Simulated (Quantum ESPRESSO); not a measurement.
# Bands by layer and vacuum level of the (100) face of bcc Ba (6-atom slab), part 5 of 7

Wanted: the bands by layer, the work function or ionisation potential, and valence spectra of the (100) face of bcc Ba (6-atom slab). Spin–orbit coupling is left out of the bands unless a step names it.

Quantum ESPRESSO 7.5; DFT, PBEsol, plane waves, ultrasoft GBRV pseudopotentials, scalar-relativistic.

So far, work function, upper face (eV): step 5 (planar potential and vacuum level) 2.41.

## (7) Bands by layer

The bands are solved at chosen points on the fixed potential, and their plane-wave coefficients give each state's share by layer.

Contents of bands.in:

```
&control
  calculation = 'bands'
  prefix = 'pes'
  outdir = './tmp'
  pseudo_dir = './pp'
  verbosity = 'high'
/
&system
  ibrav = 0
  nat = 6
  ntyp = 1
  ecutwfc = 40.0
  ecutrho = 200.0
  occupations = 'smearing'
  nbnd = 51
  smearing = 'fd'
  degauss = 0.00367
/
&electrons
  conv_thr = 3.6e-08
  mixing_beta = 0.3
  electron_maxstep = 120
  mixing_mode = 'local-TF'
  diago_full_acc = .true.
/
ATOMIC_SPECIES
Ba 137.3270 ba_pbesol_v1.uspp.F.UPF
CELL_PARAMETERS angstrom
 5.012999940 0.000000000 0.000000000
 0.000000000 5.012999940 0.000000000
 0.000000000 0.000000000 28.532501800
ATOMIC_POSITIONS crystal
Ba 1.000000000 1.000000000 0.709251690
Ba 0.500000000 0.500000000 0.622519590
Ba 1.000000000 1.000000000 0.543923600
Ba 0.500000000 0.500000000 0.456076400
Ba 1.000000000 1.000000000 0.377480410
Ba 0.500000000 0.500000000 0.290748310
K_POINTS crystal
48
 0.50000000 0.50000000 0.00000000 1
 0.47500000 0.47500000 0.00000000 1
 0.45000000 0.45000000 0.00000000 1
 0.42500000 0.42500000 0.00000000 1
 0.40000000 0.40000000 0.00000000 1
 0.37500000 0.37500000 0.00000000 1
 ! [... 40 more points ...]
 0.50000000 0.42857143 0.00000000 1
 0.50000000 0.46428571 0.00000000 1
```

On the command line:

```bash
OMP_NUM_THREADS=1 mpirun -n 4 pw.x -nk 4 -in bands.in > bands.out
```

The log of the run:

```text
[banner, memory and clock lines left out]
Program PWSCF v.7.5 starts

          URL

     Atomic positions and unit cell read from directory:
     ./tmp/pes.save/

     Message from routine setup:
     using ibrav=0 with symmetry is DISCOURAGED, use correct ibrav instead

     G-vector sticks info

     bravais-lattice index     =            0
     lattice parameter (alat)  =       9.4732  a.u.
     unit-cell volume          =    4838.7352 (a.u.)^3
     number of atoms/cell      =            6
     number of atomic types    =            1
     number of electrons       =        60.00
     number of Kohn-Sham states=           51
     kinetic-energy cutoff     =      40.0000  Ry
     charge density cutoff     =     200.0000  Ry
     Exchange-correlation= SLA  PW   PSX  PSC
                           (   1   4  10   8   0   0   0)

     celldm(1)=   9.473197  celldm(2)=   0.000000  celldm(3)=   0.000000
     celldm(4)=   0.000000  celldm(5)=   0.000000  celldm(6)=   0.000000

     crystal axes: (cart. coord. in units of alat)
               a(1) = (   1.000000   0.000000   0.000000 )
               a(2) = (   0.000000   1.000000   0.000000 )
               a(3) = (   0.000000   0.000000   5.691702 )

     reciprocal axes: (cart. coord. in units 2 pi/alat)
               b(1) = (  1.000000  0.000000  0.000000 )
               b(2) = (  0.000000  1.000000  0.000000 )
               b(3) = (  0.000000  0.000000  0.175694 )

     PseudoPot. # 1 for Ba read from file:
     ./pp/ba_pbesol_v1.uspp.F.UPF
     Pseudo is Ultrasoft + core correction, Zval = 10.0
     Generated by new atomic code, or converted to UPF format
     Using radial grid of  907 points,  7 beta functions with:
                l(1) =   0
                l(2) =   0
                l(3) =   1
                l(4) =   1
                l(5) =   2
                l(6) =   2
                l(7) =   3
     Q(r) pseudized with  6 coefficients,  rinner =    1.700   1.700   1.700
                                                       1.700   1.700   1.700
                                                       1.700

     atomic species   valence    mass     pseudopotential
     Ba               10.00   137.32700     Ba( 1.00)

     16 Sym. Ops., with inversion, found ( 8 have fractional translation)

                                    s                        frac. trans.

      isym =  1     identity

 cryst.   s( 1) = (     1          0          0      )
                  (     0          1          0      )
                  (     0          0          1      )

 cart.    s( 1) = (  1.0000000  0.0000000  0.0000000 )
                  (  0.0000000  1.0000000  0.0000000 )
                  (  0.0000000  0.0000000  1.0000000 )

      isym =  2     180 deg rotation - cart. axis [0,0,1]

 cryst.   s( 2) = (    -1          0          0      )
                  (     0         -1          0      )
                  (     0          0          1      )

 cart.    s( 2) = ( -1.0000000  0.0000000  0.0000000 )
                  (  0.0000000 -1.0000000  0.0000000 )
                  (  0.0000000  0.0000000  1.0000000 )

      isym =  3     180 deg rotation - cart. axis [0,1,0]

 cryst.   s( 3) = (    -1          0          0      )    f =(  0.5000000 )
                  (     0          1          0      )       (  0.5000000 )
                  (     0          0         -1      )       (  0.0000000 )

 cart.    s( 3) = ( -1.0000000  0.0000000  0.0000000 )    f =(  0.5000000 )
                  (  0.0000000  1.0000000  0.0000000 )       (  0.5000000 )
                  (  0.0000000  0.0000000 -1.0000000 )       (  0.0000000 )

      isym =  4     180 deg rotation - cart. axis [1,0,0]

 cryst.   s( 4) = (     1          0          0      )    f =(  0.5000000 )
                  (     0         -1          0      )       (  0.5000000 )
                  (     0          0         -1      )       (  0.0000000 )

 cart.    s( 4) = (  1.0000000  0.0000000  0.0000000 )    f =(  0.5000000 )
                  (  0.0000000 -1.0000000  0.0000000 )       (  0.5000000 )
                  (  0.0000000  0.0000000 -1.0000000 )       (  0.0000000 )

      isym =  5     180 deg rotation - cart. axis [1,1,0]

 cryst.   s( 5) = (     0          1          0      )    f =(  0.5000000 )
                  (     1          0          0      )       (  0.5000000 )
                  (     0          0         -1      )       (  0.0000000 )

 cart.    s( 5) = (  0.0000000  1.0000000  0.0000000 )    f =(  0.5000000 )
                  (  1.0000000  0.0000000  0.0000000 )       (  0.5000000 )
                  (  0.0000000  0.0000000 -1.0000000 )       (  0.0000000 )

      isym =  6     180 deg rotation - cart. axis [1,-1,0]

 cryst.   s( 6) = (     0         -1          0      )    f =(  0.5000000 )
                  (    -1          0          0      )       (  0.5000000 )
                  (     0          0         -1      )       (  0.0000000 )

 cart.    s( 6) = (  0.0000000 -1.0000000  0.0000000 )    f =(  0.5000000 )
                  ( -1.0000000  0.0000000  0.0000000 )       (  0.5000000 )
                  (  0.0000000  0.0000000 -1.0000000 )       (  0.0000000 )

      isym =  7      90 deg rotation - cart. axis [0,0,-1]

 cryst.   s( 7) = (     0         -1          0      )
                  (     1          0          0      )
                  (     0          0          1      )

 cart.    s( 7) = (  0.0000000  1.0000000  0.0000000 )
                  ( -1.0000000  0.0000000  0.0000000 )
                  (  0.0000000  0.0000000  1.0000000 )

      isym =  8      90 deg rotation - cart. axis [0,0,1]

 cryst.   s( 8) = (     0          1          0      )
                  (    -1          0          0      )
                  (     0          0          1      )

 cart.    s( 8) = (  0.0000000 -1.0000000  0.0000000 )
                  (  1.0000000  0.0000000  0.0000000 )
                  (  0.0000000  0.0000000  1.0000000 )

      isym =  9     inversion

 cryst.   s( 9) = (    -1          0          0      )    f =(  0.5000000 )
[...]
cart.    s( 9) = ( -1.0000000  0.0000000  0.0000000 )    f =(  0.5000000 )
[...]
isym = 10     inv. 180 deg rotation - cart. axis [0,0,1]

 cryst.   s(10) = (     1          0          0      )    f =(  0.5000000 )
[...]
cart.    s(10) = (  1.0000000  0.0000000  0.0000000 )    f =(  0.5000000 )
[...]
isym = 11     inv. 180 deg rotation - cart. axis [0,1,0]

 cryst.   s(11) = (     1          0          0      )
[...]
cart.    s(11) = (  1.0000000  0.0000000  0.0000000 )
[...]
k(    7) = (   0.3500000   0.3500000   0.0000000), wk =   0.0416667
        k(    8) = (   0.3250000   0.3250000   0.0000000), wk =   0.0416667
        k(    9) = (   0.3000000   0.3000000   0.0000000), wk =   0.0416667
        k(   10) = (   0.2750000   0.2750000   0.0000000), wk =   0.0416667
        k(   11) = (   0.2500000   0.2500000   0.0000000), wk =   0.0416667
        k(   12) = (   0.2250000   0.2250000   0.0000000), wk =   0.0416667
        k(   13) = (   0.2000000   0.2000000   0.0000000), wk =   0.0416667
        k(   14) = (   0.1750000   0.1750000   0.0000000), wk =   0.0416667
        k(   15) = (   0.1500000   0.1500000   0.0000000), wk =   0.0416667
        k(   16) = (   0.1250000   0.1250000   0.0000000), wk =   0.0416667
[...]
cryst. coord.
[...]
k(   41) = (   0.5000000   0.2142857   0.0000000), wk =   0.0416667
        k(   42) = (   0.5000000   0.2500000   0.0000000), wk =   0.0416667
        k(   43) = (   0.5000000   0.2857143   0.0000000), wk =   0.0416667
        k(   44) = (   0.5000000   0.3214286   0.0000000), wk =   0.0416667
        k(   45) = (   0.5000000   0.3571429   0.0000000), wk =   0.0416667
        k(   46) = (   0.5000000   0.3928571   0.0000000), wk =   0.0416667
        k(   47) = (   0.5000000   0.4285714   0.0000000), wk =   0.0416667
        k(   48) = (   0.5000000   0.4642857   0.0000000), wk =   0.0416667

     Dense  grid:   231307 G-vectors     FFT dimensions: (  48,  48, 243)

     Smooth grid:   165153 G-vectors     FFT dimensions: (  40,  40, 225)

     Dynamical RAM for                 wfc:      16.09 MB

     Dynamical RAM for     wfc (w. buffer):      16.09 MB

     Dynamical RAM for           str. fact:       3.53 MB

     Dynamical RAM for           local pot:       0.00 MB

     Dynamical RAM for          nlocal pot:      47.31 MB

     Dynamical RAM for                qrad:       2.12 MB

     Dynamical RAM for          rho,v,vnew:      23.40 MB

     Dynamical RAM for           G-vectors:      14.50 MB

     Dynamical RAM for          h,s,v(r/c):       0.48 MB

     Dynamical RAM for          <psi|beta>:       0.12 MB

     Dynamical RAM for                 psi:      32.17 MB

     Dynamical RAM for                hpsi:      32.17 MB

     Dynamical RAM for                spsi:      32.17 MB

     Dynamical RAM for      wfcinit/wfcrot:      32.23 MB

     Dynamical RAM for           addusdens:     318.53 MB

     The potential is recalculated from file :
     ./tmp/pes.save/charge-density

     negative rho (up, down):  5.377E-01 0.000E+00
     Starting wfcs are   78 randomized atomic wfcs

     Band Structure Calculation
     Davidson diagonalization with overlap

     Computing kpt #:     1  of    12 on this pool

     Computing kpt #:     2  of    12 on this pool
     c_bands:  1 eigenvalues not converged

     Computing kpt #:     3  of    12 on this pool

     Computing kpt #:     4  of    12 on this pool

     Computing kpt #:     5  of    12 on this pool

     Computing kpt #:     6  of    12 on this pool

     Computing kpt #:     7  of    12 on this pool

     Computing kpt #:     8  of    12 on this pool

     Computing kpt #:     9  of    12 on this pool

     Computing kpt #:    10  of    12 on this pool

     Computing kpt #:    11  of    12 on this pool

     Computing kpt #:    12  of    12 on this pool

     ethr =  6.00E-11,  avg # of iterations = 59.1

     End of band structure calculation

          k = 0.5000 0.5000 0.0000 ( 20612 PWs)   bands (ev):

   -27.4801 -27.4801 -26.7016 -26.7016 -26.6791 -26.6791 -12.6411 -12.6411
   -12.6383 -12.6383 -12.6379 -12.6379 -12.1423 -12.1423 -12.0058 -12.0058
   -11.9110 -11.9110 -11.8341 -11.8341 -11.7633 -11.7633 -11.6677 -11.6677
     1.2461   1.2461   1.7431   1.7431   2.3573   2.3573   2.3920   2.3920
     2.5005   2.5005   2.7403   2.7403   2.8078   2.8078   3.0437   3.0437
     3.5982   3.5982   3.6324   3.6324   4.3000   4.3000   5.1809   5.1809
     5.3964   5.3964   5.4697

          k = 0.4750 0.4750 0.0000 ( 20596 PWs)   bands (ev):

   -27.4801 -27.4801 -26.7018 -26.7015 -26.6792 -26.6792 -12.6425 -12.6424
   -12.6378 -12.6374 -12.6367 -12.6364 -12.1415 -12.1407 -12.0096 -12.0052
   -11.9118 -11.9067 -11.8369 -11.8330 -11.7631 -11.7598 -11.6690 -11.6676
     1.2410   1.2568   1.7387   1.7504   2.3446   2.3485   2.3865   2.3919
     2.5013   2.5125   2.7218   2.7365   2.8109   2.8153   3.0217   3.0338
     3.5699   3.5883   3.6063   3.6193   4.2962   4.3018   5.1459   5.1899
     5.4003   5.4031   5.4720

          k = 0.4500 0.4500 0.0000 ( 20574 PWs)   bands (ev):

   -27.4802 -27.4802 -26.7023 -26.7012 -26.6794 -26.6792 -12.6445 -12.6444
   -12.6364 -12.6360 -12.6338 -12.6336 -12.1390 -12.1359 -12.0190 -12.0034
   -11.9147 -11.8964 -11.8430 -11.8295 -11.7625 -11.7512 -11.6732 -11.6676
     1.2245   1.2887   1.7233   1.7718   2.3184   2.3217   2.3692   2.3914
[...]
5.4103   5.4198   5.4650

          k = 0.4250 0.4250 0.0000 ( 20616 PWs)   bands (ev):

[...]
5.4224   5.4380   5.4395

          k = 0.4000 0.4000 0.0000 ( 20670 PWs)   bands (ev):

[...]
5.4103   5.4314   5.4480

          k = 0.3750 0.3750 0.0000 ( 20668 PWs)   bands (ev):

[...]
5.3878   5.4323   5.4430

          k = 0.3500 0.3500 0.0000 ( 20666 PWs)   bands (ev):

[...]
5.3682   5.4194   5.4201

          k = 0.3250 0.3250 0.0000 ( 20662 PWs)   bands (ev):

[...]
5.3271   5.3497   5.3781

          k = 0.3000 0.3000 0.0000 ( 20650 PWs)   bands (ev):

[...]
5.2120   5.2884   5.3225

          k = 0.2750 0.2750 0.0000 ( 20658 PWs)   bands (ev):

[...]
5.1344   5.1638   5.2516

          k = 0.2500 0.2500 0.0000 ( 20687 PWs)   bands (ev):

[...]
5.0244   5.0731   5.1695

          k = 0.2250 0.2250 0.0000 ( 20683 PWs)   bands (ev):

[...]
4.8793   5.0098   5.0787

          k = 0.2000 0.2000 0.0000 ( 20697 PWs)   bands (ev):

[...]
4.7337   4.9432   4.9802

          k = 0.1750 0.1750 0.0000 ( 20731 PWs)   bands (ev):

[...]
4.5913   4.8718   4.8830

          k = 0.1500 0.1500 0.0000 ( 20753 PWs)   bands (ev):

[...]
4.5797   4.7492   4.8460

          k = 0.1250 0.1250 0.0000 ( 20747 PWs)   bands (ev):

[...]
k = 0.5000 0.2143 0.0000 ( 20668 PWs)   bands (ev):

[...]
5.2705   5.2705   5.3290

          k = 0.5000 0.2500 0.0000 ( 20668 PWs)   bands (ev):

[...]
5.3158   5.3158   5.3890

          k = 0.5000 0.2857 0.0000 ( 20648 PWs)   bands (ev):

[...]
5.3417   5.3417   5.4560

          k = 0.5000 0.3214 0.0000 ( 20652 PWs)   bands (ev):

[...]
5.3622   5.3622   5.5110

          k = 0.5000 0.3571 0.0000 ( 20642 PWs)   bands (ev):

[...]
5.3794   5.3794   5.5451

          k = 0.5000 0.3929 0.0000 ( 20622 PWs)   bands (ev):

[...]
5.3929   5.3929   5.5489

          k = 0.5000 0.4286 0.0000 ( 20566 PWs)   bands (ev):

[...]
2.5222   2.5222   2.7086   2.7086   2.8294   2.8294   2.9840   2.9840
     3.4996   3.4996   3.5899   3.5899   4.2883   4.2883   5.1278   5.1278
     5.4007   5.4007   5.5208

          k = 0.5000 0.4643 0.0000 ( 20602 PWs)   bands (ev):

   -27.4801 -27.4801 -26.7016 -26.7016 -26.6792 -26.6792 -12.6424 -12.6424
   -12.6381 -12.6381 -12.6361 -12.6361 -12.1411 -12.1411 -12.0075 -12.0075
   -11.9091 -11.9091 -11.8351 -11.8351 -11.7614 -11.7614 -11.6684 -11.6684
     1.2490   1.2490   1.7445   1.7445   2.3471   2.3471   2.3871   2.3871
     2.5076   2.5076   2.7295   2.7295   2.8133   2.8133   3.0275   3.0275
     3.5749   3.5749   3.6164   3.6164   4.2987   4.2987   5.1675   5.1675
     5.4002   5.4002   5.4839

     XML data file, pseudopotentials, collected wavefunctions

                                        0.00s GPU  (     875 calls)
```

The job ended after 4.4 min (4 MPI ranks of Arm Neoverse V1, shared host).

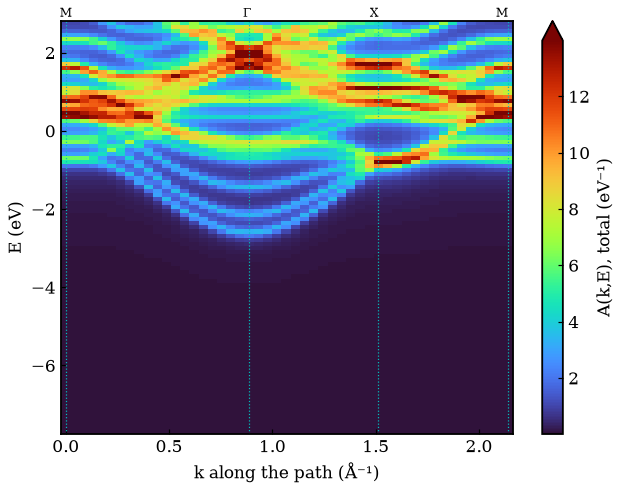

A(k,E), total over k along the path and E. Zero: Fermi level.

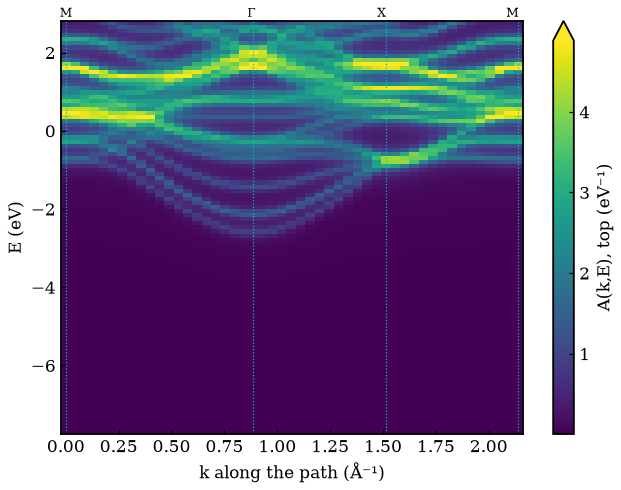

A(k,E), top over k along the path and E. Zero: Fermi level.

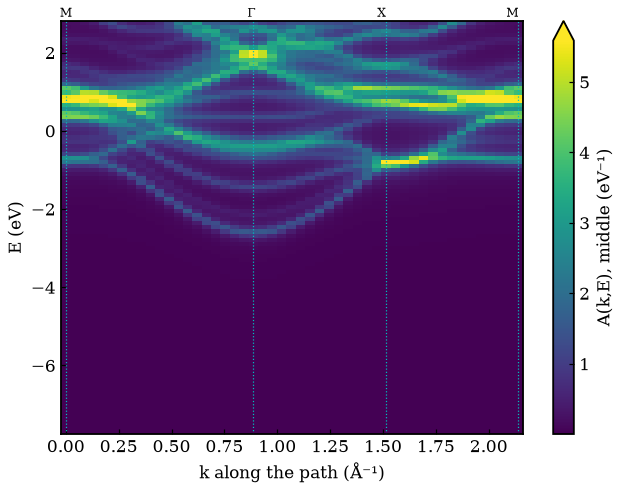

A(k,E), middle over k along the path and E. Zero: Fermi level.

Peaks of A(k,E) at the labelled points: for each region the eleven nearest the zero at most, each over 6 % of that point's highest, and the highest may be left out; weight and spread sum the levels within three half widths or 0.3 eV, so near peaks share levels. Peaks of the spectral function, the first 40 of 70 rows:

```csv
point,weight on,E (eV),A (1/eV),weight near the peak,rms spread of levels (eV)
M,total,-0.74,6.813,2,0
M,total,-0.24,7.229,2,0
M,total,0.42,16.23,6,0.061
M,total,0.8,14,8,0.194
M,total,1.06,8.998,6,0.13
M,total,1.64,13.08,4,0.017
M,total,2.32,6.953,2,0
M,top,-0.74,1.852,0.524,0
M,top,-0.24,3.183,0.916,0
M,top,0.42,5.63,2.217,0.063
M,top,0.78,3.58,2.335,0.205
M,top,1.06,2.302,1.396,0.133
M,top,1.64,6.067,1.889,0.017
M,top,2.32,3.18,0.925,0
M,middle,-0.74,3.108,0.951,0
M,middle,-0.24,0.861,0.168,0
M,middle,0.4,5.135,1.565,0.038
M,middle,0.8,6.94,3.328,0.143
M,middle,1.06,4.389,3.208,0.128
M,middle,1.64,0.878,0.201,0.015
M,middle,2.32,0.473,0.111,0
Γ,total,-2.6,3.405,1,0
Γ,total,-2.14,3.463,1,0
Γ,total,-1.42,3.514,1,0
Γ,total,-0.7,4.754,2,0.091
Γ,total,-0.26,8.254,4,0.12
Γ,total,0.36,4.118,1,0
Γ,total,0.78,7.113,3,0.098
Γ,total,1.68,15.53,7,0.125
Γ,total,2,17.93,8,0.119
Γ,total,2.66,8.256,3,0.066
Γ,top,-2.6,0.933,0.265,0
Γ,top,-2.14,1.503,0.447,0
Γ,top,-1.42,1.184,0.335,0
Γ,top,-0.7,1.698,0.651,0.089
Γ,top,-0.52,1.625,1.642,0.197
Γ,top,-0.24,3.024,1.244,0.117
Γ,top,0.36,1.412,0.333,0
Γ,top,0.78,2.992,1.216,0.094
Γ,top,1.66,5.655,2.278,0.113
```

States with weight above 0.08 nearest the zero at M of the zone, within the window kept, -2.6 to 2.8 eV (levels that the program groups as degenerate share a row):

| E (eV) | weight, total | weight, top | weight, middle |
| --- | --- | --- | --- |
| -0.73 | 2.00 | 0.52 | 0.95 |
| -0.23 | 2.00 | 0.92 | 0.17 |
| 0.38 | 2.00 | 0.57 | 0.86 |
| 0.41 | 2.00 | 0.71 | 0.58 |
| 0.52 | 2.00 | 0.94 | 0.12 |
| 0.76 | 2.00 | 0.52 | 0.97 |
| 0.83 | 2.00 | 0.40 | 1.20 |
| 1.07 | 2.00 | 0.48 | 1.05 |
| 1.62 | 2.00 | 0.97 | 0.06 |
| 1.65 | 2.00 | 0.92 | 0.14 |

States with weight above 0.08 nearest the zero at Γ of the zone, within the window kept, -2.6 to 2.8 eV (levels that the program groups as degenerate share a row):

```
E (eV)  weight, total  weight, top  weight, middle
 -1.42           1.00         0.34            0.33
 -0.71           1.00         0.40            0.20
 -0.53           1.00         0.25            0.49
 -0.38           1.00         0.17            0.67
 -0.25           1.00         0.39            0.21
 -0.23           1.00         0.43            0.14
  0.36           1.00         0.33            0.33
  0.74           1.00         0.44            0.01
  0.81           1.00         0.44            0.04
  0.98           1.00         0.34            0.33
```

States with weight above 0.08 nearest the zero at X of the zone, within the window kept, -2.6 to 2.8 eV (levels that the program groups as degenerate share a row):

```csv
E (eV),"weight, total","weight, top","weight, middle"
-0.85,2.00,0.71,0.59
-0.82,2.00,0.30,1.39
-0.69,2.00,0.98,0.04
0.36,2.00,0.90,0.19
0.71,2.00,0.52,0.96
0.75,2.00,0.69,0.62
1.06,2.00,0.52,0.96
1.08,2.00,0.84,0.32
1.66,2.00,0.81,0.35
1.66,2.00,0.66,0.68
```

[end of part 5 of 7]

[Logs are printed without paths, hosts, clocks, repeated set-up lines and the standing remarks that a program may print on its own settings, such as how far it seeks lower states.]

[Hosts, paths, dates, database ids (printed as entryN), source tags and the programs' standing remarks are cut or masked in the printed files.]

[Maps of the electrostatic potential energy from the unnamed code leave out the sawtooth potential of an applied field or a dipole correction, so their vacuum need not be flat; work functions include it.]
